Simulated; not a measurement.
# TiSi2: a test of stability by relaxation

This session takes TiSi2 and sets out to relax the cell and break the symmetry and see whether a relaxation comes back.

Method: DFT PBEsol, scalar-relativistic, plane waves, PAW.

### Step 1. The system as given

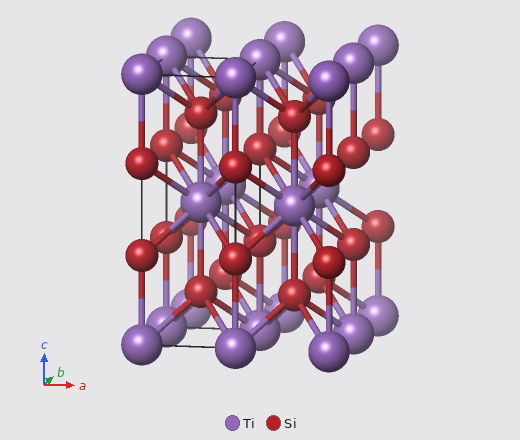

The starting structure, seen slightly off an axis (titanium purple, silicon red). 2×2×1 cells are drawn. Atoms on the faces are drawn again on the opposite ones. The cell drawn here is the conventional one.

As a file:

```
Ti Si
1.0
    -1.47287    1.71213    4.21208
     1.47287   -1.71213    4.21208
     1.47287    1.71213   -4.21208
Ti Si
1 2
Direct
  0.00000 0.00000 0.00000
  0.32992 0.32992 0.00000
  0.67008 0.67008 0.00000
```

Source of the structure: the Materials Project (structure only).

### Step 2. A first look at the start

input.yaml

```yaml
crystal:
  lattice:
    - [-1.472872, 1.71213, 4.212083]
    - [1.472872, -1.71213, 4.212083]
    - [1.472872, 1.71213, -4.212083]
  atoms:
    - { symbol: Ti, position: [0.0, 0.0, 0.0] }
    - { symbol: Si, position: [0.329922, 0.329922, 0.0] }
    - { symbol: Si, position: [0.670078, 0.670078, 0.0] }
basis:
  ecutwfc: 420
kpoints:
  mp_grid: { grid: [8, 8, 8] }
hamiltonian:
  xc: pbesol
scf:
  occupations: { method: gaussian, width: 0.1 }
output:
  forces: true
  stress: true
  eigenvalues: true
```

Command:

```bash
> dft run input.yaml --threads 1 --pin off --max-ram 2560MiB --backend cpu --events-out ev --progress --plain --runs-dir out
```

The program printed:

```text
[... 32 lines left out ...]
SCF 1 converged in 6 iterations: F = -3718.370172 eV  dr2 = 1.78e-8
SCF converged after 6 iterations
Free energy (F): -3718.370172 eV
Harris-Foulkes:  -3718.370172 eV  (|F-HF|=8.91e-9)
Internal energy: -3718.362818 eV  (E = F + TS)
E sigma→0 (E₀):  -3718.366495 eV
Entropy (-TS):   -0.007355 eV (-2.452 meV/atom)
Fermi energy:    12.346937 eV
--- Per-component energies (eV) ---
  E_band       = -109.907911
  E_kinetic    = 358.416738
  E_local      = -1026.398805  (includes V_loc(G=0)·N_el)
  E_nonlocal   = 59.439963
  E_hartree    = 446.893348
  E_xc         = -209.771882
  E_vxc        = -220.051344  (∫ρ·V_xc dr)
  E_paw        = -2019.901146  (= ΣΔE_a)
  E_vpaw       = -175.097765  (= ΣTr[D̂ρ^β])
  E_aug_tail   = 0.000131  (compensation charges beyond the density's cutoff)
  E_ewald      = -1327.243671
  E_core_change = 0.202506  (= ΣΔE_core)
  E_smearing   = -0.007355  (= −TS)
  E_closure    = 0.000000  (closes the sum)
  Σ components = -3718.370172   (vs F -3718.370172, Δ=0.00e0)
--- Forces (eV/Å), atoms counted from 1 ---
  atom   1  Ti     0.00000000     0.00000000     0.00000000
  atom   2  Si     0.00000000     0.00000000     0.01703250
  atom   3  Si    -0.00000000     0.00000000    -0.01703250
  max |Σ_I F_I| component: 8.23e-30 eV/Å
--- Stress (GPa, compression-positive) ---
       -2.021526      -0.000000       0.000000
       -0.000000      -4.029423      -0.000000
        0.000000      -0.000000      -4.694435
  P = ⅓ Tr σ = -3.5818 GPa (-35.818 kbar)
--- Band table (eV; the first three rows and the last of 95) ---
  k-point 0: bands = ["-43.6730", "-20.1097", "-20.0960", "-19.8412", "-0.2156", "7.5843", "8.2038", "10.1899", "11.6931", "13.0900", "14.3752", "14.7313", "15.4646", "16.1105"]
  k-point 1: bands = ["-43.6666", "-20.1043", "-20.1022", "-19.8917", "0.2502", "7.9557", "7.9949", "9.8159", "11.6550", "12.0826", "13.3579", "14.7227", "15.9891", "16.1898"]
  k-point 2: bands = ["-43.6512", "-20.1221", "-20.0843", "-20.0105", "1.5937", "7.4952", "8.5215", "9.1632", "10.7622", "11.6846", "11.8622", "15.3432", "15.6400", "15.9876"]
  k-point 94: bands = ["-43.6728", "-20.1201", "-20.0967", "-19.8416", "0.9380", "3.5039", "11.0476", "11.0588", "11.9769", "12.7781", "14.3020", "14.7857", "14.8066", "16.0190"]
```

Wall time 14 s (1 thread of Intel Xeon at 2.50GHz (Skylake/Cascade Lake), shared host); peak memory 0.36 GiB.

Read-out: pressure -3.6 GPa, largest force 0.02 eV/Å, gap on this mesh none (metal). The gap decides the next run's mesh: 18×18×18 points.

### Step 3. The relaxation

Edit input.yaml of step 2 so:

```diff
@@ -12,3 +12,3 @@
 kpoints:
-  mp_grid: { grid: [8, 8, 8] }
+  mp_grid: { grid: [18, 18, 18] }
 hamiltonian:
@@ -21 +21,10 @@
   eigenvalues: true
+  write_density: true
+  write_potential: true
+  elf: true
+  volumetric_format: npy
+relax:
+  adjacent_minimum: "off"
+  f_tol: 0.005
+  max_steps: 80
+  cell: { stress_tol: 0.05 }
```

Command:

```bash
> dft run input.yaml --threads 1 --pin off --max-ram 2560MiB --backend cpu --events-out ev --progress --plain --runs-dir out
```

The program printed:

```text
Warning: RAYON_NUM_THREADS=1 ignored (pool sized by the plan → 1); use --threads N
Engine: dft, x86_64-unknown-linux-gnu
Pseudopotentials: kind: paw
Pseudopotential: Ti, paw, valence charge 12, recommended cutoff 420 eV (normal), Ti.paw
Pseudopotential: Si, paw, valence charge 4, recommended cutoff 420 eV (normal), Si.paw
Functional definition: PBEsol
  exchange = pbesol_x
  correlation = pbesol_c
Crystal: 3 atoms, lattice volume = 42.487 Å³
Basis set: ecut = 420 eV, 839 PW (Γ), exchange–correlation on 64×64×64 points (8 copies of the dense FFT grid, shifted against one another)
Bands: 14, of which v1, the nominal top of the filled ones, is band 10 counted from 1 (9 counted from 0)
Symmetry: 8 space group operations
Space group: Immm (ITA 71), of the structure as read, at distance tolerance 3.5e-5 Å
k-points: 865 of 5832
Non-local potential: Ti, projectors of the file, l = 0: 3, l = 1: 2, l = 2: 3, l = 3: 1
Non-local potential: Si, projectors of the file, l = 0: 2, l = 1: 2, l = 2: 2
PAW form: soft (Blöchl's): semilocal exchange-correlation on the pseudo side does not see the compensation charge
PAW frozen core: Ti, regenerated for the run's functional, and the local potential with it (the file was generated under x = pbe(κ = 0.804, μ = 0.2195149727645171), c = pbe(β = 0.06672455060314922))
PAW frozen core: Si, regenerated for the run's functional, and the local potential with it (the file was generated under x = pbe(κ = 0.804, μ = 0.2195149727645171), c = pbe(β = 0.06672455060314922))
PAW one-centre angular grid: Ti, 590 points (default); XC on 64 Gauss nodes
PAW one-centre angular grid: Si, 110 points (default); XC on 64 Gauss nodes
Initial density: superposition of atomic densities (neutral atoms: chi_scale 0, normalization atom), corrected by the library's trained network
Initial wavefunctions: pseudopotential atomic-orbital guess
Functional: x = pbesol(κ = 0.804, μ = 0.12345679012345678), c = pbesol(β = 0.046)
SCF iter   1: F=—  HF=-3718.385604 eV  |F-HF|=—  |Δ(HF+E_count)|=         —  Δρ=5.34e-3  dr2=1.31e-2  ethr=1.77e-3  ⟨swp⟩=5.0  Hψ=67262  notcnv=0
preconditioner: auto → Kerker (q_TF=auto, 2.406 Å⁻¹)  [metal: Δε(μ)=0.004 eV  Ē_g=6.593 eV  σ=0.100 eV  W_gap=0.02  n_scr=10 (ndim 8)  ℏωp=19.7 eV  f_vac=0.000  D(μ)=1.39/eV (n_scr^D=10)]
SCF iter   2: F=—  HF=-3718.382790 eV  |F-HF|=—  |Δ(HF+E_count)|=   2.81e-3  Δρ=2.98e-3  dr2=4.83e-3  ethr=6.54e-5  ⟨swp⟩=1.0  Hψ=19031  notcnv=0
SCF iter   3: F=—  HF=-3718.381525 eV  |F-HF|=—  |Δ(HF+E_count)|=   1.26e-3  Δρ=9.15e-4  dr2=4.01e-4  ethr=2.42e-5  ⟨swp⟩=2.4  Hψ=16573  notcnv=0
SCF iter   4: F=—  HF=-3718.381447 eV  |F-HF|=—  |Δ(HF+E_count)|=   7.80e-5  Δρ=2.49e-4  dr2=2.34e-5  ethr=2.01e-6  ⟨swp⟩=2.9  Hψ=20075  notcnv=0
SCF iter   5: F=—  HF=-3718.381437 eV  |F-HF|=—  |Δ(HF+E_count)|=   1.03e-5  Δρ=5.03e-5  dr2=5.39e-7  ethr=1.17e-7  ⟨swp⟩=2.5  Hψ=16958  notcnv=0  defer=1
SCF iter   6: F=-3718.381437 eV  HF=-3718.381437 eV  |F-HF|=1.08e-8  |Δ(HF+E_count)|=   1.31e-9  Δρ=7.54e-6  dr2=2.22e-8  ethr=5.00e-10  ⟨swp⟩=8.6  Hψ=78493  notcnv=0
SCF 1 converged in 6 iterations: F = -3718.381437 eV  dr2 = 2.22e-8
relax step   1: F+E_penalty+E_count = -3718.38143651 eV  Δ(F+E_penalty+E_count) = +0.000e0 eV  max|allowed force component| = 5.776e-2 eV/Å  Δτ_max = 0.0000 Å  P = -3.650 GPa  Ω = 42.487 Å³  (6 SCF iters, dr2 threshold 1.00e-7 eV, accepted)
Crystal: 3 atoms, lattice volume = 41.304 Å³
Basis set: ecut = 420 eV, 817 PW (Γ), exchange–correlation on 64×64×64 points (8 copies of the dense FFT grid, shifted against one another)
Initial density: handed on by an earlier stage of this run
Initial wavefunctions: those handed on with the density
iter 1 solved again at ethr=1.37e-5 eV; its pass at ethr=3.10e-3 eV (dr2=2.74e-3 eV) is discarded
SCF iter   1: F=—  HF=-3718.395292 eV  |F-HF|=—  |Δ(HF+E_count)|=         —  Δρ=1.76e-3  dr2=2.95e-3  ethr=1.37e-5  ⟨swp⟩=1.0  Hψ=76989  notcnv=0
preconditioner: auto → Kerker (q_TF=auto, 2.418 Å⁻¹)  [metal: Δε(μ)=0.001 eV  Ē_g=6.727 eV  σ=0.100 eV  W_gap=0.01  n_scr=10 (ndim 8)  ℏωp=20.0 eV  f_vac=0.000  D(μ)=1.37/eV (n_scr^D=10)]
SCF iter   2: F=—  HF=-3718.394832 eV  |F-HF|=—  |Δ(HF+E_count)|=   4.61e-4  Δρ=8.75e-4  dr2=4.85e-4  ethr=1.37e-5  ⟨swp⟩=1.9  Hψ=13673  notcnv=0
SCF iter   3: F=—  HF=-3718.394674 eV  |F-HF|=—  |Δ(HF+E_count)|=   1.58e-4  Δρ=4.60e-4  dr2=1.96e-4  ethr=2.42e-6  ⟨swp⟩=2.8  Hψ=19517  notcnv=0
SCF iter   4: F=—  HF=-3718.394623 eV  |F-HF|=—  |Δ(HF+E_count)|=   5.07e-5  Δρ=7.91e-5  dr2=2.72e-6  ethr=9.80e-7  ⟨swp⟩=2.1  Hψ=16366  notcnv=0
SCF iter   5: F=-3718.394623 eV  HF=-3718.394623 eV  |F-HF|=6.64e-9  |Δ(HF+E_count)|=   2.53e-7  Δρ=9.89e-6  dr2=3.14e-8  ethr=1.50e-9  ⟨swp⟩=9.4  Hψ=82292  notcnv=0
SCF 2 converged in 5 iterations: F = -3718.394623 eV  dr2 = 3.14e-8
  Residual-converged pass: ⟨swp⟩=1.0  Hψ=15583  notcnv=0  max |occ|·‖R‖ = 7.1e-9 eV (tolerance 1.0e-8 eV)  dr2=3.14e-8  dr2_onsite=2.33e-9  max |Δocc| = 9.7e-10
relax step   2: F+E_penalty+E_count = -3718.39462274 eV  Δ(F+E_penalty+E_count) = -1.319e-2 eV  max|allowed force component| = 3.791e-2 eV/Å  Δτ_max = 0.0066 Å  P = +0.503 GPa  Ω = 41.304 Å³  energy of the carried Pulay correction = +2.245e-4 eV  (5 SCF iters, dr2 threshold 3.00e-7 eV, accepted)
Crystal: 3 atoms, lattice volume = 41.440 Å³
iter 1 solved again at ethr=4.70e-7 eV; its pass at ethr=3.10e-3 eV (dr2=9.41e-5 eV) is discarded
SCF iter   1: F=—  HF=-3718.394978 eV  |F-HF|=—  |Δ(HF+E_count)|=         —  Δρ=3.09e-4  dr2=8.91e-5  ethr=4.70e-7  ⟨swp⟩=2.0  Hψ=74371  notcnv=0
preconditioner: auto → Kerker (q_TF=auto, 2.416 Å⁻¹)  [metal: Δε(μ)=0.001 eV  Ē_g=6.721 eV  σ=0.100 eV  W_gap=0.01  n_scr=10 (ndim 8)  ℏωp=20.0 eV  f_vac=0.000  D(μ)=1.38/eV (n_scr^D=10)]
SCF iter   2: F=—  HF=-3718.394964 eV  |F-HF|=—  |Δ(HF+E_count)|=   1.38e-5  Δρ=1.64e-4  dr2=1.84e-5  ethr=4.46e-7  ⟨swp⟩=1.8  Hψ=13390  notcnv=0
SCF iter   3: F=—  HF=-3718.394959 eV  |F-HF|=—  |Δ(HF+E_count)|=   5.53e-6  Δρ=8.99e-5  dr2=7.40e-6  ethr=9.20e-8  ⟨swp⟩=2.9  Hψ=20214  notcnv=0
SCF iter   4: F=-3718.394957 eV  HF=-3718.394957 eV  |F-HF|=4.36e-8  |Δ(HF+E_count)|=   1.75e-6  Δρ=1.63e-5  dr2=9.64e-8  ethr=1.50e-9  ⟨swp⟩=6.6  Hψ=70339  notcnv=0
SCF 3 converged in 4 iterations: F = -3718.394957 eV  dr2 = 9.64e-8
relax step   3: F+E_penalty+E_count = -3718.39495675 eV  Δ(F+E_penalty+E_count) = -3.340e-4 eV  max|allowed force component| = 6.011e-3 eV/Å  Δτ_max = 0.0023 Å  P = -0.031 GPa  Ω = 41.440 Å³  energy of the carried Pulay correction = +1.984e-4 eV  (4 SCF iters, dr2 threshold 3.00e-7 eV, accepted)
Crystal: 3 atoms, lattice volume = 41.436 Å³
iter 1 solved again at ethr=1.28e-8 eV; its pass at ethr=3.10e-3 eV (dr2=2.55e-6 eV) is discarded
SCF iter   1: F=—  HF=-3718.394967 eV  |F-HF|=—  |Δ(HF+E_count)|=         —  Δρ=5.99e-5  dr2=2.65e-6  ethr=1.28e-8  ⟨swp⟩=2.0  Hψ=73056  notcnv=0
preconditioner: auto → Kerker (q_TF=auto, 2.416 Å⁻¹)  [metal: Δε(μ)=0.003 eV  Ē_g=6.720 eV  σ=0.100 eV  W_gap=0.02  n_scr=10 (ndim 8)  ℏωp=20.0 eV  f_vac=0.000  D(μ)=1.38/eV (n_scr^D=10)]
SCF iter   2: F=—  HF=-3718.394967 eV  |F-HF|=—  |Δ(HF+E_count)|=   3.13e-7  Δρ=3.27e-5  dr2=4.96e-7  ethr=1.28e-8  ⟨swp⟩=1.9  Hψ=13706  notcnv=0
SCF iter   3: F=—  HF=-3718.394967 eV  |F-HF|=—  |Δ(HF+E_count)|=   1.11e-7  Δρ=1.56e-5  dr2=1.84e-7  ethr=2.48e-9  ⟨swp⟩=2.9  Hψ=20561  notcnv=0
SCF iter   4: F=-3718.394967 eV  HF=-3718.394967 eV  |F-HF|=8.52e-10  |Δ(HF+E_count)|=   4.10e-8  Δρ=2.53e-6  dr2=1.82e-9  ethr=8.68e-11  ⟨swp⟩=5.8  Hψ=65211  notcnv=0
SCF 4 converged in 4 iterations: F = -3718.394967 eV  dr2 = 1.82e-9
relax step   4: F+E_penalty+E_count = -3718.39496707 eV  Δ(F+E_penalty+E_count) = -1.032e-5 eV  max|allowed force component| = 4.548e-3 eV/Å  Δτ_max = 0.0004 Å  P = -0.014 GPa  Ω = 41.436 Å³  energy of the carried Pulay correction = +1.993e-4 eV  (4 SCF iters, dr2 threshold 1.74e-8 eV, accepted)
Initial wavefunctions: pseudopotential atomic-orbital guess (no wavefunctions were taken with the density)
iter 1 solved again at ethr=3.78e-8 eV; its pass at ethr=3.10e-3 eV (dr2=7.56e-6 eV) is discarded
SCF iter   1: F=—  HF=-3718.394791 eV  |F-HF|=—  |Δ(HF+E_count)|=         —  Δρ=1.80e-5  dr2=1.81e-8  ethr=3.78e-8  ⟨swp⟩=2.6  Hψ=96382  notcnv=0
preconditioner: auto → Kerker (q_TF=auto, 2.416 Å⁻¹)  [metal: Δε(μ)=0.004 eV  Ē_g=6.720 eV  σ=0.100 eV  W_gap=0.02  n_scr=10 (ndim 8)  ℏωp=20.0 eV  f_vac=0.000  D(μ)=1.38/eV (n_scr^D=10)]
SCF iter   2: F=—  HF=-3718.394791 eV  |F-HF|=—  |Δ(HF+E_count)|=   5.32e-7  Δρ=9.28e-6  dr2=3.97e-9  ethr=9.07e-11  ⟨swp⟩=2.3  Hψ=18761  notcnv=0
SCF iter   3: F=—  HF=-3718.394791 eV  |F-HF|=—  |Δ(HF+E_count)|=   9.10e-9  Δρ=1.76e-6  dr2=1.02e-9  ethr=1.98e-11  ⟨swp⟩=2.2  Hψ=15551  notcnv=0
SCF iter   4: F=—  HF=-3718.394791 eV  |F-HF|=—  |Δ(HF+E_count)|=  8.00e-11  Δρ=2.60e-7  dr2=3.26e-11  ethr=5.08e-12  ⟨swp⟩=2.9  Hψ=20115  notcnv=0
SCF iter   5: F=-3718.394791 eV  HF=-3718.394791 eV  |F-HF|=3.64e-12  |Δ(HF+E_count)|=  1.82e-12  Δρ=9.10e-8  dr2=4.50e-12  ethr=1.00e-12  ⟨swp⟩=5.0  Hψ=42989  notcnv=0
SCF 5 converged in 5 iterations: F = -3718.394791 eV  dr2 = 4.50e-12
relax step   5: F+E_penalty+E_count = -3718.39479114 eV  Δ(F+E_penalty+E_count) = +1.759e-4 eV  max|allowed force component| = 4.610e-3 eV/Å  Δτ_max = 0.0000 Å  P = -0.021 GPa  Ω = 41.436 Å³  stress off target by 3.07e-2 GPa  SCF on the basis re-selected at this cell (its energy is not comparable with the rows above)  (5 SCF iters)
basis re-selected at this cell: Δ(F+E_penalty+E_count) = +1.759e-4 eV, ΔP = -0.007 GPa vs the last step (what re-selecting the basis moved, of the pressure what is left beyond the Pulay correction that the steps carried, after the strain that the cell walked since its last selection, with what the two solves' SCF thresholds leave and, on support functions, any second-order correction that the steps lacked; it is no measure of the basis error at this ecutwfc). This SCF's stress stands 3.07e-2 GPa from its target on what of the cell is left free (relax.cell.stress_tol is 5.00e-2 GPa) and its largest allowed force component is 4.61e-3 eV/Å (relax.f_tol is 5.00e-3 eV/Å): within both
SCF converged after 5 iterations
Free energy (F): -3718.394791 eV
Harris-Foulkes:  -3718.394791 eV  (|F-HF|=3.64e-12)
Internal energy: -3718.387905 eV  (E = F + TS)
E sigma→0 (E₀):  -3718.391348 eV
Entropy (-TS):   -0.006886 eV (-2.295 meV/atom)
Fermi energy:    12.670296 eV
--- Per-component energies (eV) ---
  E_band       = -102.577743
  E_kinetic    = 360.308015
  E_local      = -1012.720025  (includes V_loc(G=0)·N_el)
  E_nonlocal   = 59.652136
  E_hartree    = 443.277481
  E_xc         = -210.507669
  E_vxc        = -221.015075  (∫ρ·V_xc dr)
  E_paw        = -2020.102195  (= ΣΔE_a)
  E_vpaw       = -175.357956  (= ΣTr[D̂ρ^β])
  E_aug_tail   = 0.000134  (compensation charges beyond the density's cutoff)
  E_ewald      = -1338.498288
  E_core_change = 0.202506  (= ΣΔE_core)
  E_smearing   = -0.006886  (= −TS)
  E_closure    = 0.000000  (closes the sum)
  Σ components = -3718.394791   (vs F -3718.394791, Δ=0.00e0)
--- Forces (eV/Å), atoms counted from 1 ---
  atom   1  Ti     0.00000000     0.00000000    -0.00000000
  atom   2  Si     0.00000000     0.00000000    -0.00460992
  atom   3  Si     0.00000000     0.00000000     0.00460992
  max |Σ_I F_I| component: 8.67e-19 eV/Å
--- Stress (GPa, compression-positive) ---
       -0.005525       0.000000       0.000000
        0.000000      -0.030661       0.000000
        0.000000       0.000000      -0.026025
  P = ⅓ Tr σ = -0.0207 GPa (-0.207 kbar)
--- Band table (eV; the first three rows and the last of 865) ---
  k-point 0: bands = ["-43.2214", "-19.6709", "-19.6486", "-19.3928", "-0.0042", "7.8461", "8.6450", "10.5658", "12.0287", "13.4055", "14.8658", "15.1494", "15.9453", "16.6329"]
  k-point 1: bands = ["-43.2200", "-19.6692", "-19.6507", "-19.4038", "0.0901", "7.9264", "8.5975", "10.4754", "12.0197", "13.1423", "14.7085", "14.9974", "16.2462", "16.6055"]
  k-point 2: bands = ["-43.2159", "-19.6644", "-19.6566", "-19.4352", "0.3709", "8.1510", "8.4600", "10.2479", "11.9973", "12.5609", "13.9408", "15.1844", "16.5261", "16.6141"]
  k-point 864: bands = ["-43.2211", "-19.6832", "-19.6494", "-19.3932", "1.1991", "3.7558", "11.3828", "11.4728", "12.3214", "13.1875", "14.6919", "15.1335", "15.2091", "16.5760"]
--- Relaxed structure (4 steps of the walk, 4 accepted, 1 SCFs on fresh bases) ---
  F+E_penalty+E_count = -3718.39479114 eV   max|allowed force component| = 4.610e-3 eV/Å   (the final SCF, on the basis selected at the relaxed cell)
  cell:  # Å, volume = 41.4355 Å³
    - [-1.4670367765935663, 1.6943352531925102, 4.167468530018063]
    - [1.4670367765935663, -1.6943352531925102, 4.167468530018063]
    - [1.4670367765935663, 1.6943352531925102, -4.167468530018063]
  atoms:
    - { symbol: Ti, position: [1.7160190060919253e-20, 1.7160190060919307e-20, 5.403647036516028e-35] }
    - { symbol: Si, position: [0.3303789147694966, 0.3303789147694966, -6.795558217524896e-35] }
    - { symbol: Si, position: [0.6696210852305032, 0.6696210852305032, 1.5129106580386796e-34] }
```

Wall time 8.7 min (1 thread of Intel Xeon at 2.50GHz (Skylake/Cascade Lake), shared host); peak memory 0.82 GiB.

Relaxation path:

```
step  E - E(step 1) (eV/cell)  largest force component (eV/Å)  pressure (GPa)  volume (Å³)
   1                   0.0000                          0.0578           -3.65        42.49
   2                  -0.0132                          0.0379            0.50        41.30
   3                  -0.0135                          0.0060           -0.03        41.44
   4                  -0.0135                          0.0045           -0.01        41.44
   5                  -0.0134                          0.0046           -0.02        41.44
```

Step 1 is the start. Step 5 repeats the geometry before it on a plane-wave basis chosen anew for that cell, so its energy need not be comparable with the rows above.

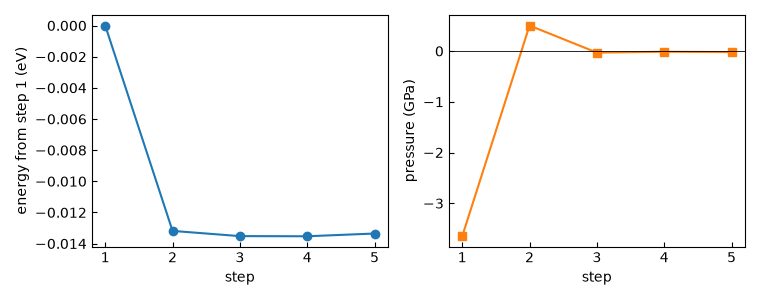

Energy and pressure along the relaxation.

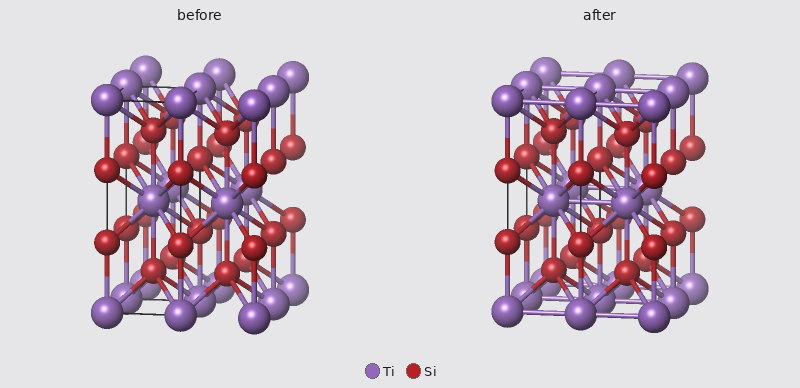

The structure before (left) and after (right) the relaxation, drawn at the same scale. The change is too small to see at this scale.

Lengths and angles in the start's conventional setting:

|  | before | after | change |
| --- | --- | --- | --- |
| a (Å) | 2.946 | 2.934 | -0.4 % |
| b (Å) | 3.424 | 3.389 | -1.0 % |
| c (Å) | 8.424 | 8.335 | -1.1 % |
| volume (Å³/atom) | 14.16 | 13.81 | -2.5 % |
| shortest distance (Å) | 2.629 | 2.611 | -0.7 % |
| space group (0.01 Å) | Immm | Immm | same |

Forces and stress were held to the start's 8 operations: a distortion of lower symmetry was not tested.

The maps below are laid out on this run's own conventional cell (a, b, c = 2.934, 3.389, 8.335 Å).

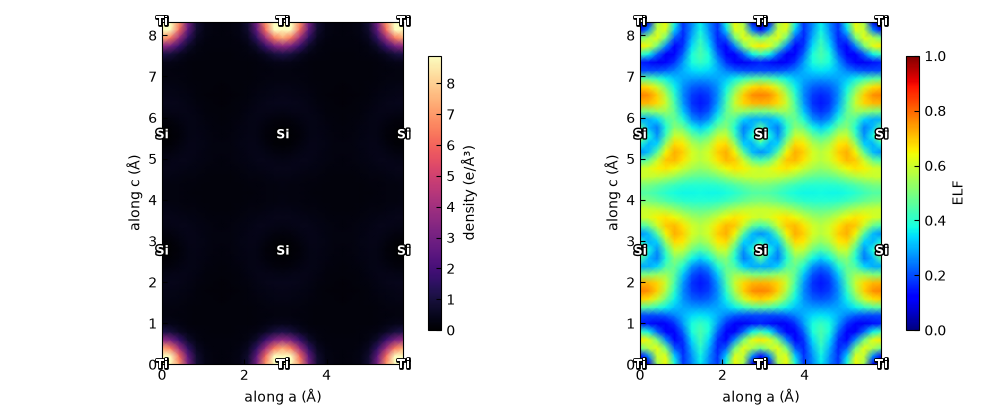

Density (left) and ELF (right) in a lattice plane of the grid's cell (edges 2.93 and 8.33 Å, at 0.000 of the third edge), which holds Ti and Si. Only atoms in the plane are labelled; the density scale stops at 8.89 e/Å³. Both are smooth fields of the valence electrons: close to the nuclei they are not physical.

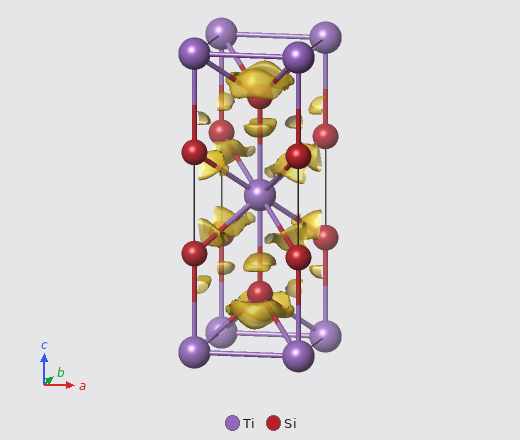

Surface of ELF = 0.71, drawn in one cell.

Outside the cores ELF peaks at 0.79 beside Si, off the lines to its neighbours, 1.0 Å from Si; 0.77 on the Si–Ti line, 1.0 Å from Si.

(Part 1 of 2 ends here.)
